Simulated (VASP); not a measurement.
# Ta2N: formation energy of a vacancy on the Ta site, part 3 of 4

Aim: the formation energy and local structure of a vacancy on the Ta site in Ta2N. The start is a computed cell from the Materials Project.

VASP 6.6.1, plane waves and PAW; the level of theory is named at each step.

So far. Step 2 (The host at zero pressure): The run ended after 9 ionic steps, 0.094 eV below its first step, once forces and stress met EDIFFG = -0.02. Step 3 (The perfect supercell): The host is treated as a metal, as its relaxation found a gap under 0.3 eV or none, and only the neutral defect is run.

## 4. Reference Ta

This step: LDA; plane waves and PAW (Ta) (VASP 6.6.1).

System of this step: Ta. It takes space group Im-3m (No. 229, cubic). The conventional cell has a = 3.310 Å, b = 3.310 Å, c = 3.310 Å, α = 90.00°, β = 90.00°, γ = 90.00°. Nearest to Ta lie 8 Ta at 2.87 Å.

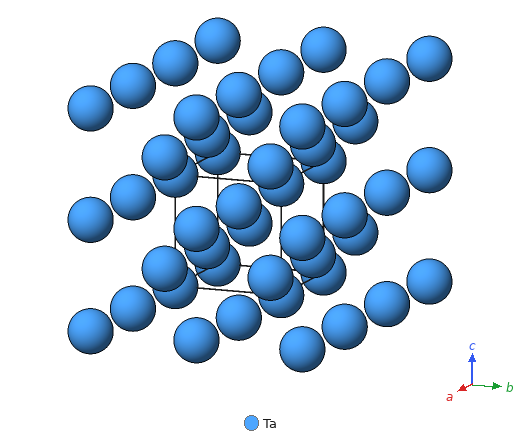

The cell of this step (tantalum blue). 3×2×2 conventional cells are drawn. Some periodic images of atoms are drawn too.

The reference for Ta is its crystal, relaxed at the cutoff of the large cell.

Input file INCAR:

```
SYSTEM = Ta
PREC = Normal
ENCUT = 400
EDIFF = 1E-05
NELM = 120
ISMEAR = 1
SIGMA = 0.1
LREAL = Auto
ALGO = Fast
GGA = CA
NBANDS = 8
LASPH = .TRUE.
LORBIT = 11
LWAVE = .FALSE.
LCHARG = .FALSE.
KPAR = 4
IBRION = 2
NSW = 25
ISIF = 3
EDIFFG = -0.02
POTIM = 0.4
```

Input file POSCAR:

```
Ta
1.0
   -1.6550000000      1.6550000000      1.6550000000
    1.6550000000     -1.6550000000      1.6550000000
    1.6550000000      1.6550000000     -1.6550000000
Ta
1
Direct
    0.0000000000      0.0000000000      0.0000000000
```

Input file KPOINTS:

```
Automatic mesh
0
Gamma
11 11 11
0 0 0
```

The projector-augmented-wave data sets are Ta (LDA family, release 64).

The run is started by

```
$ mpirun -np 4 vasp_std
```

Output:

```text
[banner, memory and clock lines left out]
running    4 mpi-ranks, on    1 nodes
 distrk:  each k-point on    1 cores,    4 groups
 distr:  one band on    1 cores,    1 groups

 POSCAR found type information on POSCAR Ta
 POSCAR found :  1 types and       1 ions
|                                                                             |
|               ----> ADVICE to this user running VASP <----                  |
|                                                                             |
|     You have a (more or less) 'small supercell' and for smaller cells       |
|     it is recommended to use the reciprocal-space projection scheme!        |
|     The real-space optimization is not efficient for small cells and it     |
|     is also less accurate ...                                               |
|     Therefore, set LREAL=.FALSE. in the INCAR file.                         |
|                                                                             |

 LDA part: xc-table for (Slater(with rela. corr.)+CA(PZ))
 , standard interpolation
 POSCAR, INCAR and KPOINTS ok, starting setup
 FFT: planning ... GRIDC
 FFT: planning ... GRID_SOFT
 FFT: planning ... GRID
 WAVECAR not read
 entering main loop
       N       E                     dE             d eps       ncg     rms          rms(c)
DAV:   1    -0.563808631792E+01   -0.56381E+01   -0.16354E+03   944   0.356E+02
DAV:   2    -0.133396572542E+02   -0.77016E+01   -0.75055E+01  1312   0.545E+01
DAV:   3    -0.133780917669E+02   -0.38435E-01   -0.38431E-01  1032   0.490E+00
DAV:   4    -0.133781301488E+02   -0.38382E-04   -0.38382E-04  1376   0.106E-01
DAV:   5    -0.133781301573E+02   -0.85273E-08   -0.87803E-08  1112   0.135E-03    0.132E+01
RMM:   6    -0.130119894331E+02    0.36614E+00   -0.15769E-01   896   0.244E+00    0.646E+00
RMM:   7    -0.128630252905E+02    0.14896E+00   -0.23384E-01   896   0.288E+00    0.461E-01
RMM:   8    -0.128627530285E+02    0.27226E-03   -0.96987E-03   896   0.867E-01    0.138E-01
RMM:   9    -0.128627830354E+02   -0.30007E-04   -0.95875E-04   894   0.202E-01    0.559E-02
RMM:  10    -0.128627911520E+02   -0.81166E-05   -0.26284E-04   896   0.947E-02    0.776E-02
RMM:  11    -0.128627795877E+02    0.11564E-04   -0.49528E-05   884   0.408E-02    0.915E-03
RMM:  12    -0.128627811045E+02   -0.15168E-05   -0.96621E-06   672   0.132E-02
   1 F= -.12862781E+02 E0= -.12863557E+02  d E =-.128628E+02
 curvature:   0.00 expect dE= 0.000E+00 dE for cont linesearch  0.000E+00
 trial: gam= 0.00000 g(F)=  0.191E-64 g(S)=  0.213E+00 ort = 0.000E+00 (trialstep = 0.100E+01)
 search vector abs. value=  0.213E+00
 bond charge predicted
       N       E                     dE             d eps       ncg     rms          rms(c)
DAV:   1    -0.128294224155E+02    0.33357E-01   -0.62237E+00  1000   0.190E+01    0.558E+00
RMM:   2    -0.127772843757E+02    0.52138E-01   -0.18419E-02   896   0.965E-01    0.278E+00
RMM:   3    -0.127562682011E+02    0.21016E-01   -0.21309E-02   896   0.879E-01    0.902E-02
RMM:   4    -0.127564165945E+02   -0.14839E-03   -0.90183E-04   896   0.267E-01    0.782E-02
RMM:   5    -0.127564674677E+02   -0.50873E-04   -0.13825E-04   894   0.685E-02    0.594E-02
RMM:   6    -0.127564676983E+02   -0.23058E-06   -0.22703E-05   863   0.324E-02
   2 F= -.12756468E+02 E0= -.12756177E+02  d E =0.106313E+00
[...]
3 F= -.12901842E+02 E0= -.12902252E+02  d E =-.390608E-01
 curvature:  -0.16 expect dE=-0.205E-04 dE for cont linesearch -0.205E-04
 ZBRENT: interpolating
 opt :   0.3533  next Energy=   -12.901861 (dE=-0.391E-01)
 bond charge predicted
       N       E                     dE             d eps       ncg     rms          rms(c)
DAV:   1    -0.129018693079E+02   -0.28334E-04   -0.33450E-04  1424   0.134E-01    0.407E-02
RMM:   2    -0.129018661944E+02    0.31135E-05   -0.12194E-06   489   0.690E-03
   4 F= -.12901866E+02 E0= -.12902266E+02  d E =-.390851E-01
 curvature:  -0.15 expect dE=-0.136E-05 dE for cont linesearch -0.136E-05
 trial: gam=-0.00642 g(F)=  0.396E-64 g(S)=  0.888E-05 ort = 0.137E-02 (trialstep = 0.871E+00)
 search vector abs. value=  0.471E-09
 reached required accuracy - stopping structural energy minimisation
```

The job ended after 5.8 s (4 MPI ranks of Intel Xeon Platinum 8259CL at 2.50GHz (Skylake/Cascade Lake), shared host; peak memory 0.43 GiB; 12 s of CPU time).

From OUTCAR (step 4):

```text
  LATTYP: Found a body centered cubic cell.
 ALAT       =     3.3100000000

 Subroutine GETGRP returns: Found 48 space group operations
 (whereof 48 operations were pure point group operations)

The static configuration has the point symmetry O_h .

 Found     56 irreducible k-points:

   k-points           NKPTS =     56   k-points in BZ     NKDIM =     56   number of bands    NBANDS=      8

   dimension x,y,z NGX =    14 NGY =   14 NGZ =   14
   dimension x,y,z NGXF=    28 NGYF=   28 NGZF=   28

   ENCUT  =  400.0 eV  29.40 Ry    5.42 a.u.   4.67  4.67  4.67*2*pi/ulx,y,z

   NELECT =       5.0000    total number of electrons

 E-fermi :   6.1558

 k-point     1 :       0.0000    0.0000    0.0000
  band No.  band energies     occupation
      1      -1.8675      2.00000
      2       6.8289     -0.00000
      3       6.8289     -0.00000
      4       6.8289     -0.00000
      5      10.2730      0.00000
      6      10.2730      0.00000
    ...

 k-point     2 :       0.0909    0.0000    0.0000
  band No.  band energies     occupation
      1      -1.4866      2.00000
      2       6.5800     -0.00000
      3       6.7472     -0.00000
      4       7.2149     -0.00000
      5       9.8996      0.00000
      6      10.2752      0.00000
    ...

  Total       -0.0087573     -0.0087573     -0.0087573     -0.0000000     -0.0000000      0.0000000
  in kB       -0.8183232     -0.8183232     -0.8183232     -0.0000000     -0.0000000      0.0000000
  external PRESSURE =      -0.8183232 kB  Pullay stress =       0.0000000 kB

  energy-cutoff  :      400.00
  volume of cell :       17.15
      direct lattice vectors                 reciprocal lattice vectors
    -1.624419312  1.624419312  1.624419312     0.000000000  0.307802300  0.307802300
     1.624419312 -1.624419312  1.624419312     0.307802300  0.000000000  0.307802300
     1.624419312  1.624419312 -1.624419312     0.307802300  0.307802300  0.000000000

 POSITION                                       TOTAL-FORCE (eV/Angst)
 -----------------------------------------------------------------------------------
     -1.62442      1.62442      1.62442         0.000000      0.000000     -0.000000
 -----------------------------------------------------------------------------------
    total drift:                                0.000000      0.000000     -0.000000

  FREE ENERGIE OF THE ION-ELECTRON SYSTEM (eV)
  ---------------------------------------------------
  free  energy   TOTEN  =       -12.9018661944 eV

  energy  without entropy=      -12.9030642104  energy(sigma->0) =      -12.90226553

 total charge
# of ion       s       p       d       tot
------------------------------------------
    1        0.714   0.720   3.499   4.932

[... 1 part as in an earlier step ...]

[... 7 further parts left out ...]
```

CONTCAR:

```
Ta
   1.00000000000000
    -1.6244193121012225    1.6244193121012225    1.6244193121012225
     1.6244193121012225   -1.6244193121012225    1.6244193121012225
     1.6244193121012225    1.6244193121012225   -1.6244193121012225
  Ta
     1
Direct
     1.0000000000000000    0.0000000000000000    0.0000000000000000
```

The run keeps the 48 symmetry operations of its start, so it cannot find a distortion of lower symmetry.

The steps of the relaxation:

```csv
step,energy less that of the first step (eV),largest force (eV/Å),pressure (GPa),volume (Å³)
1,0.0000,0.0000,-11.97,18.13
2,0.1063,0.0000,29.71,15.43
3,-0.0391,0.0000,-0.31,17.17
4,-0.0391,0.0000,-0.08,17.15
```

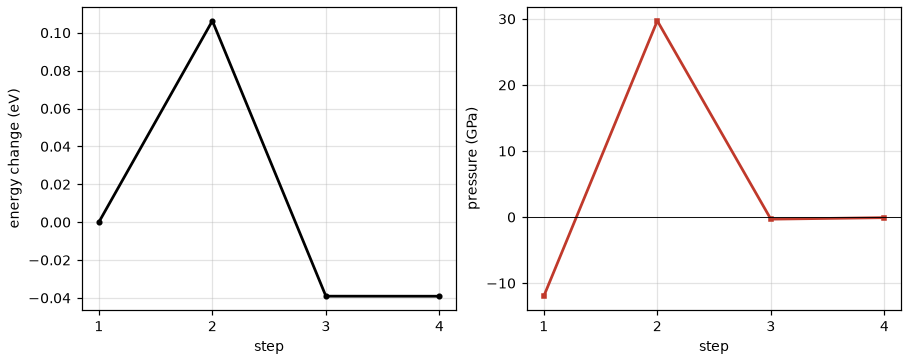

Energy and pressure along the relaxation.

```csv
"conventional cell, symmetrised",before,after,change
a (Å),3.310,3.249,-1.8 %
b (Å),3.310,3.249,-1.8 %
c (Å),3.310,3.249,-1.8 %
volume (Å³/atom),18.13,17.15,-5.4 %
```

The relaxed structure:

```xyz
1
Lattice="-1.6244 1.6244 1.6244 1.6244 -1.6244 1.6244 1.6244 1.6244 -1.6244" Properties=species:S:1:pos:R:3 pbc="T T T"
Ta    0.0000    0.0000    0.0000
```

This step gave:

* electronic cycles: 26
* electrons: 5
* free energy (TOTEN): -12.90 eV
* energy at zero smearing: -12.90 eV
* Fermi energy: 6.156 eV

The run ended after 4 ionic steps, 0.039 eV below its first step, once forces and stress met EDIFFG = -0.02.

Energy at zero smearing: -12.90227 eV.

## 5. Relaxing the atoms

This step: LDA; plane waves and PAW (N) (VASP 6.6.1).

System of this step: N2. The cell holds 2 atoms: 2 N. Its edges and angles: a = 11.000 Å, b = 11.500 Å, c = 14.000 Å, α = 90.0°, β = 90.0°, γ = 90.0°. Vacuum lies along a, b and c.

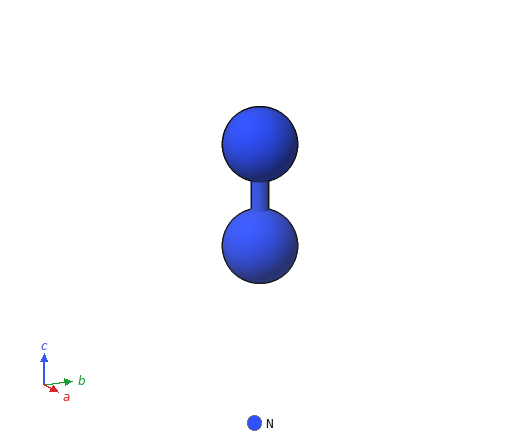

The cell of this step (nitrogen blue).

N is not exchanged here; its energy serves the host's formation enthalpy.

Input file INCAR:

```
SYSTEM = N
PREC = Normal
ENCUT = 400
EDIFF = 1E-05
NELM = 120
ISMEAR = 0
SIGMA = 0.01
LREAL = Auto
ALGO = Fast
GGA = CA
NBANDS = 11
LORBIT = 11
LWAVE = .FALSE.
LCHARG = .FALSE.
NCORE = 4
LASPH = .TRUE.
IBRION = 2
NSW = 20
ISIF = 2
EDIFFG = -0.03
POTIM = 0.4
MAXMIX = 40
ISYM = 0
```

Input file POSCAR:

```
N
1.0
   11.0000000000      0.0000000000      0.0000000000
    0.0000000000     11.5000000000      0.0000000000
    0.0000000000      0.0000000000     14.0000000000
N
2
Direct
    0.5000000000      0.5000000000      0.4607142900
    0.5000000000      0.5000000000      0.5392857100
```

Input file KPOINTS:

```
Automatic mesh
0
Gamma
1 1 1
0 0 0
```

Potentials, in the order of the species: N (LDA family, release 64).

The run is started by

```
$ mpirun -np 4 vasp_gam
```

Output:

```text
[banner, memory and clock lines left out]
running    4 mpi-ranks, on    1 nodes
 distrk:  each k-point on    4 cores,    1 groups
 distr:  one band on    4 cores,    1 groups

 POSCAR found type information on POSCAR N
 POSCAR found :  1 types and       2 ions
 [... a notice as in an earlier step ...]

 LDA part: xc-table for (Slater(with rela. corr.)+CA(PZ))
 , standard interpolation
 POSCAR, INCAR and KPOINTS ok, starting setup
 FFT: planning ... GRIDC
 FFT: planning ... GRID_SOFT
 FFT: planning ... GRID
 WAVECAR not read
 entering main loop
       N       E                     dE             d eps       ncg     rms          rms(c)
DAV:   1     0.100228453755E+03    0.10023E+03   -0.21352E+03    30   0.391E+02
DAV:   2     0.126235124054E+02   -0.87605E+02   -0.87367E+02    41   0.752E+01
DAV:   3    -0.163426870033E+02   -0.28966E+02   -0.28951E+02    28   0.773E+01
DAV:   4    -0.184626736736E+02   -0.21200E+01   -0.21199E+01    44   0.250E+01
DAV:   5    -0.184645052765E+02   -0.18316E-02   -0.18316E-02    25   0.685E-01    0.812E+00
RMM:   6    -0.176736535687E+02    0.79085E+00   -0.10107E+00    22   0.659E+00    0.457E+00
RMM:   7    -0.174943235156E+02    0.17933E+00   -0.11801E+00    22   0.686E+00    0.116E+00
RMM:   8    -0.174885734503E+02    0.57501E-02   -0.19732E-01    22   0.321E+00    0.402E-01
RMM:   9    -0.174834558004E+02    0.51176E-02   -0.20516E-02    22   0.105E+00    0.630E-02
RMM:  10    -0.174855920808E+02   -0.21363E-02   -0.74543E-03    22   0.562E-01    0.106E-01
RMM:  11    -0.174863650509E+02   -0.77297E-03   -0.12148E-03    22   0.259E-01    0.169E-02
RMM:  12    -0.174867177318E+02   -0.35268E-03   -0.16675E-04    22   0.900E-02    0.122E-02
RMM:  13    -0.174877517829E+02   -0.10341E-02   -0.23845E-04    22   0.795E-02    0.157E-02
RMM:  14    -0.174877874670E+02   -0.35684E-04   -0.78863E-05    21   0.385E-02    0.431E-03
RMM:  15    -0.174880860466E+02   -0.29858E-03   -0.31010E-05    21   0.327E-02    0.789E-03
RMM:  16    -0.174881637256E+02   -0.77679E-04   -0.12970E-05    18   0.188E-02    0.255E-03
RMM:  17    -0.174882114700E+02   -0.47744E-04   -0.93521E-06    17   0.185E-02    0.500E-03
RMM:  18    -0.174882168028E+02   -0.53328E-05   -0.14675E-06    17   0.850E-03
   1 F= -.17488217E+02 E0= -.17488217E+02  d E =-.174882E+02
 curvature:   0.00 expect dE= 0.000E+00 dE for cont linesearch  0.000E+00
 trial: gam= 0.00000 g(F)=  0.236E-01 g(S)=  0.000E+00 ort = 0.000E+00 (trialstep = 0.100E+01)
 search vector abs. value=  0.236E-01
 bond charge predicted
       N       E                     dE             d eps       ncg     rms          rms(c)
DAV:   1    -0.174009217266E+02    0.87290E-01   -0.50414E+00    22   0.184E+01    0.102E+00
RMM:   2    -0.173799409776E+02    0.20981E-01   -0.68341E-02    22   0.198E+00    0.461E-01
RMM:   3    -0.173773561719E+02    0.25848E-02   -0.14164E-02    22   0.941E-01    0.174E-01
RMM:   4    -0.173804367934E+02   -0.30806E-02   -0.11254E-03    22   0.238E-01    0.113E-01
RMM:   5    -0.173832483689E+02   -0.28116E-02   -0.84648E-04    22   0.169E-01    0.519E-02
RMM:   6    -0.173833473450E+02   -0.98976E-04   -0.53577E-04    22   0.131E-01    0.295E-02
RMM:   7    -0.173836221312E+02   -0.27479E-03   -0.19851E-04    23   0.760E-02    0.172E-02
RMM:   8    -0.173837847336E+02   -0.16260E-03   -0.16564E-05    19   0.264E-02    0.136E-02
RMM:   9    -0.173838178641E+02   -0.33130E-04   -0.71865E-06    17   0.167E-02    0.721E-03
RMM:  10    -0.173838446664E+02   -0.26802E-04   -0.14236E-05    17   0.236E-02    0.256E-03
RMM:  11    -0.173838545652E+02   -0.98988E-05   -0.12357E-06    17   0.681E-03
   2 F= -.17383855E+02 E0= -.17383855E+02  d E =0.104362E+00
 trial-energy change:    0.104362  1 .order    0.097596   -0.023621    0.218813
 step:   0.0845(harm=  0.0974)  dis= 0.00180  next Energy=   -17.489210 (dE=-0.994E-03)
 bond charge predicted
       N       E                     dE             d eps       ncg     rms          rms(c)
DAV:   1    -0.175024323655E+02   -0.11859E+00   -0.42117E+00    22   0.168E+01    0.966E-01
RMM:   2    -0.174891479127E+02    0.13284E-01   -0.46350E-02    22   0.173E+00    0.218E-01
RMM:   3    -0.174890295785E+02    0.11833E-03   -0.93274E-03    22   0.720E-01    0.721E-02
RMM:   4    -0.174891684256E+02   -0.13885E-03   -0.26856E-03    22   0.337E-01    0.285E-02
RMM:   5    -0.174892171488E+02   -0.48723E-04   -0.40554E-04    22   0.134E-01    0.257E-02
RMM:   6    -0.174892229436E+02   -0.57948E-05   -0.87178E-05    22   0.493E-02
   3 F= -.17489223E+02 E0= -.17489223E+02  d E =-.100614E-02
 curvature:  -0.05 expect dE=-0.402E-10 dE for cont linesearch -0.397E-10
 trial: gam= 0.00000 g(F)=  0.825E-09 g(S)=  0.000E+00 ort =-0.439E-05 (trialstep = 0.817E+00)
 search vector abs. value=  0.925E-09
 reached required accuracy - stopping structural energy minimisation
```

Elapsed: 9.8 s, on 4 MPI ranks; peak memory 0.7 GiB; 26 s of CPU time.

Parts of OUTCAR (step 5):

```text
   k-points           NKPTS =      1   k-points in BZ     NKDIM =      1   number of bands    NBANDS=     11

   ENCUT  =  400.0 eV  29.40 Ry    5.42 a.u.  17.94 18.75 22.83*2*pi/ulx,y,z

   NELECT =      10.0000    total number of electrons

 E-fermi : -10.2310

 k-point     1 :       0.0000    0.0000    0.0000
  band No.  band energies     occupation
      1     -28.2931      2.00000
      2     -13.3575      2.00000
      3     -11.8003      2.00000
      4     -11.7992      2.00000
      5     -10.2834      2.00000
      6      -2.2006      0.00000
      7      -2.1995      0.00000
      8      -0.1367      0.00000
      9       0.6216      0.00000
     10       0.6365      0.00000
    ...

  Total       -0.9462862     -0.9126152     -0.9813120      0.0000451      0.0000211     -0.0000228
  in kB       -0.8560804     -0.8256191     -0.8877673      0.0000408      0.0000191     -0.0000207
  external PRESSURE =      -0.8564889 kB  Pullay stress =       0.0000000 kB

 POSITION                                       TOTAL-FORCE (eV/Angst)
 -----------------------------------------------------------------------------------
      5.50000      5.75000      6.44820        -0.000009      0.000008      0.000103
      5.50000      5.75000      7.55180         0.000009     -0.000008     -0.000103
 -----------------------------------------------------------------------------------
    total drift:                                0.000026     -0.000004      0.000003

  FREE ENERGIE OF THE ION-ELECTRON SYSTEM (eV)
  ---------------------------------------------------
  free  energy   TOTEN  =       -17.4892229436 eV

  energy  without entropy=      -17.4892229436  energy(sigma->0) =      -17.48922294

[... 1 part as in an earlier step ...]

[... 7 further parts left out ...]
```

The steps of the relaxation:

```csv
step,energy less that of the first step (eV),largest force (eV/Å)
1,0.0000,0.5532
2,0.1044,5.1245
3,-0.0010,0.0001
```

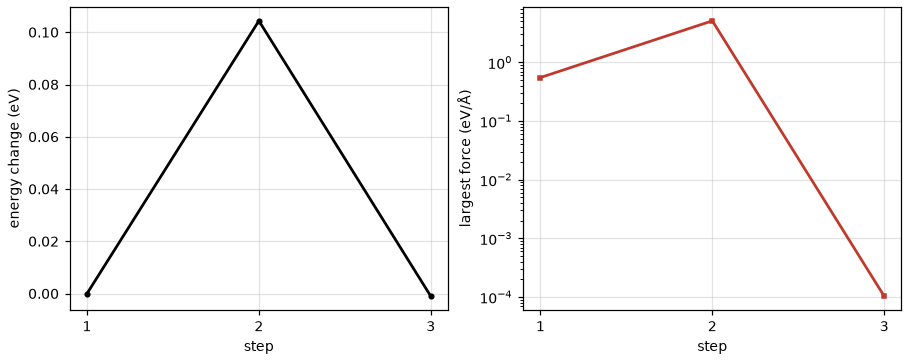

Energy and largest force along the relaxation.

This step gave:

```
electronic cycles                                     : 35
electrons                                             : 10
free energy (TOTEN)                                   : -17.49 eV
gap between the highest filled and lowest empty level : 8.083 eV
```

The run ended after 3 ionic steps, 0.001 eV below its first step, once the forces on the free atoms met EDIFFG = -0.03.

Energy at zero smearing: -17.48922 eV.

(Continued in part 4 of 4.)

[Lines on the potential files, build, host, timing and source positions are cut from VASP's logs without a mark.]

[Logs are printed without paths, hosts, clocks, repeated set-up lines and the standing remarks that a program may print on its own settings, such as how far it seeks lower states.]

[Hosts, paths, dates, database ids (printed as entryN), source tags and the programs' standing remarks are cut or masked in the printed files.]

[Runs that stopped without an error message from VASP are left out.]

[In band tables of VASP the shares of atoms and orbitals are scaled to a sum of 1 inside the atoms' spheres.]
